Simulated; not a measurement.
## Ti$_{4}$C: geometry relaxation (part 1 of 2)

- system: Ti$_{4}$C (slab, 5 atoms in the cell)
- method: DFT PBE, scalar-relativistic, plane waves, PAW, PAW set soft_1, no spin polarisation

The structure derives from an entry of the Crystallography Open Database. The input holds or restrains some coordinates. Forces given for the steps count only the free coordinates. Figures and captions count atoms from 1; the log counts them from 0 in places.

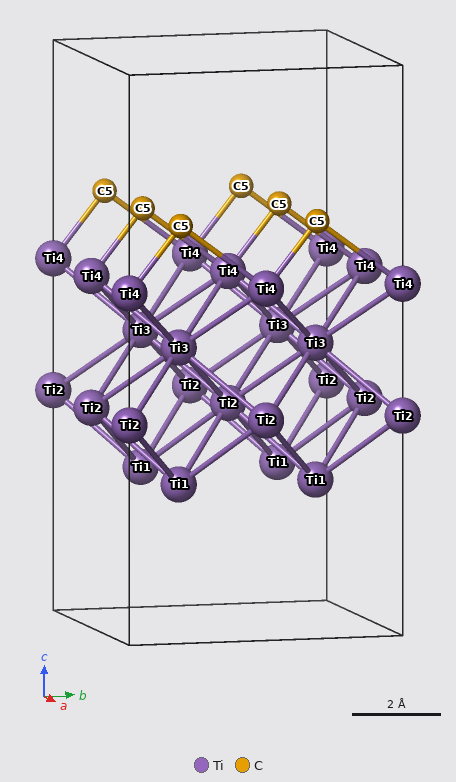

Fig. 1: The starting structure (ball-and-stick view of the 2 × 2 repeat of the cell, with the vacuum cut short, seen slightly off an axis; atoms are numbered from 1 in the order of the input). An atom can appear more than once, as a periodic image.

## Summary

| quantity | value |
| --- | --- |
| outcome | converged under the restraints of the input |
| electrons treated | 52 |
| free energy | −10243.9510 eV |
| work function, top face | 6.75 eV |
| work function, bottom face | 3.28 eV |
| Fermi energy | 1.271 eV |
| gap on the k-point mesh | none (metallic) |
| final volume | 213.85 Å³ |
| work function (upper face) | 6.75 eV |
| largest force (length of the vector) at the end, held atoms and coordinates included | 3.726 eV/Å |
| hardware | 1 thread of Arm Neoverse V2, 24 GiB of memory available, shared host |
| wall time | 87 s |
| peak memory | 0.45 GiB |

Notes on the run: the exchange-correlation potential is rough where the density is thin.

## Input file
```yaml
crystal:
  lattice:
    - [3.2553359278, 0.0, 0.0]
    - [0.0, 3.2553359278, 0.0]
    - [0.0, 0.0, 20.1793674396]
  atoms:
    - { symbol: Ti, position: [0.5, 0.5, 0.198222269] }
    - { symbol: Ti, position: [0.0, 0.0, 0.2788822782] }
    - { symbol: Ti, position: [0.5, 0.5, 0.3551865237] }
    - { symbol: Ti, position: [0.0, 0.0, 0.4301109767] }
    - { symbol: C, position: [0.0, 0.375, 0.505435439] }
basis:
  ecutwfc: 420
kpoints:
  mp_grid: { grid: [8, 8, 1] }
hamiltonian:
  xc: pbe
  pseudopotentials: { kind: paw, paw: { folder: soft_1 } }
scf:
  occupations: { method: gaussian, width: 0.1 }
output:
  forces: true
  eigenvalues: true
  write_density: true
  write_potential: true
  elf: true
  volumetric_format: npy
relax:
  adjacent_minimum: "off"
  f_tol: 0.025
  max_steps: 16
  constraints: [{ sites: [0, 1, 2, 3] }, { sites: [4], fix: xy }]
efield:
  axis: 3
  dipole_correction: true
  ramp_width: 0.04
```

Launch command:
```bash
dft run input.yaml --threads 1 --pin off --max-ram 3072MiB --backend cpu --events-out ev --progress --plain --runs-dir out
```

## The program's output
```
Engine: dft, aarch64-unknown-linux-gnu
Pseudopotentials: kind: paw
Pseudopotential: Ti, paw, valence charge 12, recommended cutoff 420 eV (normal), [file]
Pseudopotential: C, paw, valence charge 4, recommended cutoff 420 eV (normal), [file]
Functional definition: PBE
  parameter kappa = 0.804
  parameter beta = 0.06672455060314922
  exchange = pbe_x(kappa = kappa, mu = beta*pi^2/3)
  correlation = pbe_c(beta = beta)
Crystal: 5 atoms, lattice volume = 213.845 Å³
Basis set: ecut = 420 eV, 4227 PW (Γ), exchange–correlation on 48×48×270 points (8 copies of the dense FFT grid, shifted against one another)
Bands: 32, of which v1, the nominal top of the filled ones, is band 26 counted from 1 (25 counted from 0)
Symmetry: 2 space group operations
Space group: Pm (ITA 6), of the structure as read, at distance tolerance 6.0e-5 Å
k-points: 25 of 64 (time reversal used)
Non-local potential: Ti, projectors of the file, l = 0: 3, l = 1: 2, l = 2: 3, l = 3: 1
Non-local potential: C, projectors of the file, l = 0: 2, l = 1: 2, l = 2: 1
PAW form: soft (Blöchl's): semilocal exchange-correlation on the pseudo side does not see the compensation charge
PAW one-centre angular grid: Ti, 590 points (default); XC on 64 Gauss nodes
PAW one-centre angular grid: C, 110 points (default); XC on 64 Gauss nodes
Initial density: superposition of atomic densities (neutral atoms: chi_scale 0, normalization atom)
Initial wavefunctions: pseudopotential atomic-orbital guess
Functional: x = pbe(κ = 0.804, μ = 0.2195149727645171), c = pbe(β = 0.06672455060314922)
SCF iter   1: F=—  HF=-10248.099938 eV  |F-HF|=—  |Δ(HF+E_count)|=         —  Δρ=6.05e-2  dr2=6.53e1  ethr=3.10e-3  p=-0.000 e·Å  D=-2.27e-8 V/Å  ΔV_dip=0.00 eV  dr2_dipole=1.24e1  V_vac-E_F(+/−)=8.42/8.42 eV  ⟨swp⟩=8.6  Hψ=3940  notcnv=0
efield: sawtooth ramp at fractional position 0.8318 (placed from the atoms, in the widest stretch of the axis that holds none; the zero of the levels goes with the place), width 0.0400; the density the first Hamiltonian is built on has a dipole p = -0.000 e·Å; the dipole correction subtracts the counter field D = -2.27e-8 V/Å, which shifts the + side's vacuum level by +0.00 eV against the − side's; the planar-averaged density in the ramp window peaks in size at 1.9e-7 e/Å³
preconditioner: auto → LDOS  [metal: Δε(μ)=0.014 eV  Ē_g=3.459 eV  σ=0.100 eV  W_gap=0.08  n_scr=40 (ndim 8)  ℏωp=11.4 eV  f_vac=0.520  D(μ)=4.86/eV (n_scr^D=32)  β→1.0]
SCF iter   2: F=—  HF=-10253.399900 eV  |F-HF|=—  |Δ(HF+E_count)|=    5.30e0  Δρ=1.57e-1  dr2=5.79e2  ethr=3.10e-3  p=-0.542 e·Å  D=-4.59e-1 V/Å  ΔV_dip=9.25 eV  dr2_dipole=2.95e2  V_vac-E_F(+/−)=7.19/-2.06 eV  ⟨swp⟩=11.4  Hψ=5711  notcnv=0  defer=13  recentre
SCF iter   3: F=—  HF=-10245.427406 eV  |F-HF|=—  |Δ(HF+E_count)|=    7.97e0  Δρ=4.41e-2  dr2=3.58e1  ethr=3.10e-3  p=-0.064 e·Å  D=-5.43e-2 V/Å  ΔV_dip=1.10 eV  dr2_dipole=1.01e1  V_vac-E_F(+/−)=7.93/6.85 eV  ⟨swp⟩=7.0  Hψ=3317  notcnv=0  defer=10
SCF iter   4: F=—  HF=-10244.275853 eV  |F-HF|=—  |Δ(HF+E_count)|=    1.15e0  Δρ=1.91e-2  dr2=9.56e0  ethr=3.10e-3  p=0.182 e·Å  D=1.54e-1 V/Å  ΔV_dip=-3.11 eV  dr2_dipole=5.30e0  V_vac-E_F(+/−)=7.14/10.22 eV  ⟨swp⟩=5.4  Hψ=1808  notcnv=0  defer=15
SCF iter   5: F=—  HF=-10243.908870 eV  |F-HF|=—  |Δ(HF+E_count)|=   3.67e-1  Δρ=1.14e-2  dr2=3.32e0  ethr=3.10e-3  p=0.113 e·Å  D=9.53e-2 V/Å  ΔV_dip=-1.92 eV  dr2_dipole=2.21e0  V_vac-E_F(+/−)=7.02/8.91 eV  ⟨swp⟩=3.4  Hψ=1234  notcnv=0  defer=16
SCF iter   6: F=—  HF=-10243.619703 eV  |F-HF|=—  |Δ(HF+E_count)|=   2.89e-1  Δρ=3.55e-3  dr2=6.17e-2  ethr=3.10e-3  p=-0.107 e·Å  D=-9.04e-2 V/Å  ΔV_dip=1.82 eV  dr2_dipole=3.60e-2  V_vac-E_F(+/−)=6.99/5.15 eV  ⟨swp⟩=4.0  Hψ=1438  notcnv=0  defer=11
SCF iter   7: F=—  HF=-10243.726388 eV  |F-HF|=—  |Δ(HF+E_count)|=   1.07e-1  Δρ=9.10e-3  dr2=3.41e0  ethr=1.19e-4  p=-0.355 e·Å  D=-3.01e-1 V/Å  ΔV_dip=6.07 eV  dr2_dipole=2.07e0  V_vac-E_F(+/−)=7.00/0.94 eV  ⟨swp⟩=5.0  Hψ=1933  notcnv=0  defer=11
SCF iter   8: F=—  HF=-10243.650269 eV  |F-HF|=—  |Δ(HF+E_count)|=   7.61e-2  Δρ=5.79e-3  dr2=9.70e-1  ethr=1.19e-4  p=-0.094 e·Å  D=-7.97e-2 V/Å  ΔV_dip=1.61 eV  dr2_dipole=5.82e-1  V_vac-E_F(+/−)=6.93/5.32 eV  ⟨swp⟩=4.6  Hψ=1895  notcnv=0  defer=12
SCF iter   9: F=—  HF=-10243.616305 eV  |F-HF|=—  |Δ(HF+E_count)|=   3.40e-2  Δρ=3.31e-3  dr2=3.42e-1  ethr=1.19e-4  p=-0.139 e·Å  D=-1.18e-1 V/Å  ΔV_dip=2.38 eV  dr2_dipole=2.08e-1  V_vac-E_F(+/−)=6.89/4.51 eV  ⟨swp⟩=2.0  Hψ=1003  notcnv=0  defer=12
SCF iter  10: F=—  HF=-10243.600871 eV  |F-HF|=—  |Δ(HF+E_count)|=   1.54e-2  Δρ=1.26e-3  dr2=5.38e-2  ethr=1.19e-4  p=-0.184 e·Å  D=-1.56e-1 V/Å  ΔV_dip=3.15 eV  dr2_dipole=3.09e-2  V_vac-E_F(+/−)=6.86/3.71 eV  ⟨swp⟩=1.8  Hψ=895  notcnv=0  defer=12
SCF iter  11: F=—  HF=-10243.598603 eV  |F-HF|=—  |Δ(HF+E_count)|=   2.27e-3  Δρ=5.76e-4  dr2=1.20e-2  ethr=1.03e-4  p=-0.200 e·Å  D=-1.69e-1 V/Å  ΔV_dip=3.41 eV  dr2_dipole=6.63e-3  V_vac-E_F(+/−)=6.86/3.45 eV  ⟨swp⟩=1.5  Hψ=809  notcnv=0  defer=13
SCF iter  12: F=—  HF=-10243.598161 eV  |F-HF|=—  |Δ(HF+E_count)|=   4.42e-4  Δρ=2.11e-4  dr2=1.15e-3  ethr=2.31e-5  p=-0.212 e·Å  D=-1.79e-1 V/Å  ΔV_dip=3.62 eV  dr2_dipole=5.69e-4  V_vac-E_F(+/−)=6.86/3.25 eV  ⟨swp⟩=2.1  Hψ=979  notcnv=0  defer=12
SCF iter  13: F=—  HF=-10243.598117 eV  |F-HF|=—  |Δ(HF+E_count)|=   4.39e-5  Δρ=8.83e-5  dr2=2.00e-4  ethr=2.21e-6  p=-0.211 e·Å  D=-1.79e-1 V/Å  ΔV_dip=3.61 eV  dr2_dipole=1.04e-4  V_vac-E_F(+/−)=6.86/3.25 eV  ⟨swp⟩=2.0  Hψ=1025  notcnv=0  defer=12
SCF iter  14: F=-10243.598105 eV  HF=-10243.598110 eV  |F-HF|=4.38e-6  |Δ(HF+E_count)|=   7.24e-6  Δρ=1.75e-5  dr2=3.79e-6  ethr=3.00e-8  p=-0.210 e·Å  D=-1.78e-1 V/Å  ΔV_dip=3.59 eV  dr2_dipole=1.13e-6  V_vac-E_F(+/−)=6.86/3.27 eV  ⟨swp⟩=23.4  Hψ=8932  notcnv=0
SCF 1 converged in 14 iterations: F = -10243.598105 eV  dr2 = 3.79e-6
  Residual-converged pass: ⟨swp⟩=1.0  Hψ=900  notcnv=0  max |occ|·‖R‖ = 7.0e-9 eV (tolerance 1.0e-8 eV)  dr2=3.79e-6  dr2_onsite=7.11e-8  max |Δocc| = 1.7e-10
  greatest PAW one-centre occupation: 0.999 electrons in one spin orbital (limit 2), on the Ti atom at site 0 (counted from 0), in its partial waves of l = 0
relax step   1: F+E_penalty+E_count = -10243.59810514 eV  Δ(F+E_penalty+E_count) = +0.000e0 eV  max|allowed force component| = 2.257e0 eV/Å  Δτ_max = 0.0000 Å  (14 SCF iters, dr2 threshold 1.56e-5 eV, accepted)
Initial density: handed on by an earlier stage of this run
Initial wavefunctions: those handed on with the density
SCF iter   1: F=—  HF=-10243.941024 eV  |F-HF|=—  |Δ(HF+E_count)|=         —  Δρ=1.47e-2  dr2=3.97e0  ethr=3.10e-3  p=-0.210 e·Å  D=-1.78e-1 V/Å  ΔV_dip=3.59 eV  dr2_dipole=1.43e0  V_vac-E_F(+/−)=6.94/3.35 eV  ⟨swp⟩=3.2  Hψ=1730  notcnv=0  defer=11
efield: sawtooth ramp at fractional position 0.8318 (handed on by an earlier solve), width 0.0400; the density the first Hamiltonian is built on has a dipole p = -0.210 e·Å; the dipole correction subtracts the counter field D = -1.78e-1 V/Å, which shifts the + side's vacuum level by +3.59 eV against the − side's; the planar-averaged density in the ramp window peaks in size at 3.6e-6 e/Å³
preconditioner: auto → LDOS  [metal: Δε(μ)=0.023 eV  Ē_g=2.878 eV  σ=0.100 eV  W_gap=0.13  n_scr=40 (ndim 8)  ℏωp=11.4 eV  f_vac=0.540  D(μ)=8.74/eV (n_scr^D=68)  β→1.0]
SCF iter   2: F=—  HF=-10243.875664 eV  |F-HF|=—  |Δ(HF+E_count)|=   6.54e-2  Δρ=8.13e-3  dr2=7.50e-1  ethr=3.10e-3  p=-0.216 e·Å  D=-1.83e-1 V/Å  ΔV_dip=3.69 eV  dr2_dipole=2.56e-1  V_vac-E_F(+/−)=6.93/3.24 eV  ⟨swp⟩=2.0  Hψ=1087  notcnv=0  defer=10
SCF iter   3: F=—  HF=-10243.852617 eV  |F-HF|=—  |Δ(HF+E_count)|=   2.30e-2  Δρ=2.20e-3  dr2=7.09e-2  ethr=1.44e-3  p=-0.212 e·Å  D=-1.79e-1 V/Å  ΔV_dip=3.61 eV  dr2_dipole=2.21e-2  V_vac-E_F(+/−)=6.90/3.29 eV  ⟨swp⟩=2.0  Hψ=1019  notcnv=0  defer=11
SCF iter   4: F=—  HF=-10243.850396 eV  |F-HF|=—  |Δ(HF+E_count)|=   2.22e-3  Δρ=7.45e-4  dr2=2.77e-3  ethr=1.36e-4  p=-0.210 e·Å  D=-1.77e-1 V/Å  ΔV_dip=3.58 eV  dr2_dipole=1.39e-4  V_vac-E_F(+/−)=6.86/3.28 eV  ⟨swp⟩=1.8  Hψ=1016  notcnv=0  defer=10
SCF iter   5: F=—  HF=-10243.850114 eV  |F-HF|=—  |Δ(HF+E_count)|=   2.83e-4  Δρ=1.94e-4  dr2=2.82e-4  ethr=5.33e-6  p=-0.209 e·Å  D=-1.77e-1 V/Å  ΔV_dip=3.56 eV  dr2_dipole=1.38e-4  V_vac-E_F(+/−)=6.84/3.28 eV  ⟨swp⟩=2.0  Hψ=1039  notcnv=0  defer=10
SCF iter   6: F=—  HF=-10243.850128 eV  |F-HF|=—  |Δ(HF+E_count)|=   1.43e-5  Δρ=1.07e-4  dr2=5.56e-5  ethr=1.92e-7  p=-0.208 e·Å  D=-1.76e-1 V/Å  ΔV_dip=3.55 eV  dr2_dipole=1.09e-5  V_vac-E_F(+/−)=6.83/3.28 eV  ⟨swp⟩=17.9  Hψ=7899  notcnv=0
SCF iter   7: F=-10243.850128 eV  HF=-10243.850129 eV  |F-HF|=6.61e-7  |Δ(HF+E_count)|=   1.07e-6  Δρ=2.61e-5  dr2=2.41e-6  ethr=1.07e-7  p=-0.207 e·Å  D=-1.75e-1 V/Å  ΔV_dip=3.54 eV  dr2_dipole=1.15e-8  V_vac-E_F(+/−)=6.82/3.28 eV  ⟨swp⟩=15.0  Hψ=7759  notcnv=0
SCF 2 converged in 7 iterations: F = -10243.850128 eV  dr2 = 2.41e-6
relax step   2: F+E_penalty+E_count = -10243.85012826 eV  Δ(F+E_penalty+E_count) = -2.520e-1 eV  max|allowed force component| = 1.367e0 eV/Å  Δτ_max = 0.1371 Å  (7 SCF iters, dr2 threshold 1.00e-4 eV, accepted)
SCF iter   1: F=—  HF=-10244.111093 eV  |F-HF|=—  |Δ(HF+E_count)|=         —  Δρ=1.94e-2  dr2=5.52e0  ethr=3.10e-3  p=-0.207 e·Å  D=-1.75e-1 V/Å  ΔV_dip=3.54 eV  dr2_dipole=1.79e0  V_vac-E_F(+/−)=6.91/3.37 eV  ⟨swp⟩=3.4  Hψ=1786  notcnv=0  defer=7
efield: sawtooth ramp at fractional position 0.8318 (handed on by an earlier solve), width 0.0400; the density the first Hamiltonian is built on has a dipole p = -0.207 e·Å; the dipole correction subtracts the counter field D = -1.75e-1 V/Å, which shifts the + side's vacuum level by +3.54 eV against the − side's; the planar-averaged density in the ramp window peaks in size at 3.6e-6 e/Å³
preconditioner: auto → LDOS  [metal: Δε(μ)=0.009 eV  Ē_g=2.983 eV  σ=0.100 eV  W_gap=0.05  n_scr=40 (ndim 8)  ℏωp=11.4 eV  f_vac=0.548  D(μ)=8.22/eV (n_scr^D=60)  β→1.0]
SCF iter   2: F=—  HF=-10243.988086 eV  |F-HF|=—  |Δ(HF+E_count)|=   1.23e-1  Δρ=1.15e-2  dr2=9.32e-1  ethr=3.10e-3  p=-0.209 e·Å  D=-1.77e-1 V/Å  ΔV_dip=3.57 eV  dr2_dipole=2.52e-1  V_vac-E_F(+/−)=6.81/3.24 eV  ⟨swp⟩=2.1  Hψ=1392  notcnv=0  defer=8
SCF iter   3: F=—  HF=-10243.940894 eV  |F-HF|=—  |Δ(HF+E_count)|=   4.72e-2  Δρ=3.16e-3  dr2=1.26e-1  ethr=1.79e-3  p=-0.206 e·Å  D=-1.74e-1 V/Å  ΔV_dip=3.51 eV  dr2_dipole=3.81e-2  V_vac-E_F(+/−)=6.81/3.29 eV  ⟨swp⟩=2.0  Hψ=1228  notcnv=0  defer=8
SCF iter   4: F=—  HF=-10243.937580 eV  |F-HF|=—  |Δ(HF+E_count)|=   3.31e-3  Δρ=1.13e-3  dr2=8.91e-3  ethr=2.43e-4  p=-0.205 e·Å  D=-1.73e-1 V/Å  ΔV_dip=3.49 eV  dr2_dipole=1.30e-3  V_vac-E_F(+/−)=6.77/3.28 eV  ⟨swp⟩=1.6  Hψ=953  notcnv=0  defer=8
SCF iter   5: F=—  HF=-10243.936968 eV  |F-HF|=—  |Δ(HF+E_count)|=   6.12e-4  Δρ=2.92e-4  dr2=6.27e-4  ethr=1.71e-5  p=-0.204 e·Å  D=-1.72e-1 V/Å  ΔV_dip=3.48 eV  dr2_dipole=3.20e-4  V_vac-E_F(+/−)=6.76/3.28 eV  ⟨swp⟩=2.0  Hψ=1049  notcnv=0  defer=8
SCF iter   6: F=—  HF=-10243.937023 eV  |F-HF|=—  |Δ(HF+E_count)|=   5.43e-5  Δρ=1.75e-4  dr2=1.79e-4  ethr=1.21e-6  p=-0.203 e·Å  D=-1.72e-1 V/Å  ΔV_dip=3.46 eV  dr2_dipole=5.45e-5  V_vac-E_F(+/−)=6.74/3.28 eV  ⟨swp⟩=1.9  Hψ=904  notcnv=0  defer=8
SCF iter   7: F=-10243.937018 eV  HF=-10243.937020 eV  |F-HF|=1.14e-6  |Δ(HF+E_count)|=   2.97e-6  Δρ=4.80e-5  dr2=6.61e-6  ethr=1.92e-7  p=-0.203 e·Å  D=-1.71e-1 V/Å  ΔV_dip=3.46 eV  dr2_dipole=4.10e-8  V_vac-E_F(+/−)=6.74/3.28 eV  ⟨swp⟩=17.0  Hψ=8058  notcnv=0
SCF 3 converged in 7 iterations: F = -10243.937018 eV  dr2 = 6.61e-6
relax step   3: F+E_penalty+E_count = -10243.93701846 eV  Δ(F+E_penalty+E_count) = -8.689e-2 eV  max|allowed force component| = 6.288e-1 eV/Å  Δτ_max = 0.1815 Å  (7 SCF iters, dr2 threshold 1.00e-4 eV, accepted)
iter 1 solved again at ethr=1.10e-3 eV; its pass at ethr=3.10e-3 eV (dr2=5.72e-1 eV) is discarded
SCF iter   1: F=—  HF=-10243.965409 eV  |F-HF|=—  |Δ(HF+E_count)|=         —  Δρ=5.99e-3  dr2=5.62e-1  ethr=1.10e-3  p=-0.203 e·Å  D=-1.71e-1 V/Å  ΔV_dip=3.46 eV  dr2_dipole=1.94e-1  V_vac-E_F(+/−)=6.71/3.25 eV  ⟨swp⟩=1.0  Hψ=2267  notcnv=0  defer=5
efield: sawtooth ramp at fractional position 0.8318 (handed on by an earlier solve), width 0.0400; the density the first Hamiltonian is built on has a dipole p = -0.203 e·Å; the dipole correction subtracts the counter field D = -1.71e-1 V/Å, which shifts the + side's vacuum level by +3.46 eV against the − side's; the planar-averaged density in the ramp window peaks in size at 3.6e-6 e/Å³
preconditioner: auto → LDOS  [metal: Δε(μ)=0.027 eV  Ē_g=2.850 eV  σ=0.100 eV  W_gap=0.15  n_scr=40 (ndim 8)  ℏωp=11.4 eV  f_vac=0.547  D(μ)=9.09/eV (n_scr^D=80)  β→1.0]
SCF iter   2: F=—  HF=-10243.951835 eV  |F-HF|=—  |Δ(HF+E_count)|=   1.36e-2  Δρ=2.17e-3  dr2=1.35e-2  ethr=1.08e-3  p=-0.201 e·Å  D=-1.70e-1 V/Å  ΔV_dip=3.44 eV  dr2_dipole=1.00e-4  V_vac-E_F(+/−)=6.72/3.28 eV  ⟨swp⟩=1.9  Hψ=843  notcnv=0  defer=5
SCF iter   3: F=—  HF=-10243.951704 eV  |F-HF|=—  |Δ(HF+E_count)|=   1.31e-4  Δρ=1.34e-3  dr2=1.76e-2  ethr=2.59e-5  p=-0.202 e·Å  D=-1.71e-1 V/Å  ΔV_dip=3.44 eV  dr2_dipole=4.45e-3  V_vac-E_F(+/−)=6.72/3.28 eV  ⟨swp⟩=2.0  Hψ=1350  notcnv=0  defer=6
SCF iter   4: F=—  HF=-10243.950881 eV  |F-HF|=—  |Δ(HF+E_count)|=   8.23e-4  Δρ=3.52e-4  dr2=4.43e-4  ethr=2.59e-5  p=-0.202 e·Å  D=-1.71e-1 V/Å  ΔV_dip=3.46 eV  dr2_dipole=2.01e-5  V_vac-E_F(+/−)=6.74/3.28 eV  ⟨swp⟩=2.0  Hψ=1021  notcnv=0  defer=6
SCF iter   5: F=-10243.950815 eV  HF=-10243.950819 eV  |F-HF|=4.19e-6  |Δ(HF+E_count)|=   6.15e-5  Δρ=8.77e-5  dr2=2.38e-5  ethr=1.61e-7  p=-0.203 e·Å  D=-1.72e-1 V/Å  ΔV_dip=3.46 eV  dr2_dipole=1.56e-6  V_vac-E_F(+/−)=6.75/3.28 eV  ⟨swp⟩=16.7  Hψ=8923  notcnv=0
SCF 4 converged in 5 iterations: F = -10243.950815 eV  dr2 = 2.38e-5
  Residual-converged pass: ⟨swp⟩=1.0  Hψ=901  notcnv=0  max |occ|·‖R‖ = 7.1e-9 eV (tolerance 1.0e-8 eV)  dr2=2.38e-5  dr2_onsite=1.11e-6  max |Δocc| = 6.7e-11
relax step   4: F+E_penalty+E_count = -10243.95081504 eV  Δ(F+E_penalty+E_count) = -1.380e-2 eV  max|allowed force component| = 6.659e-2 eV/Å  Δτ_max = 0.0510 Å  (5 SCF iters, dr2 threshold 8.37e-5 eV, accepted)
```
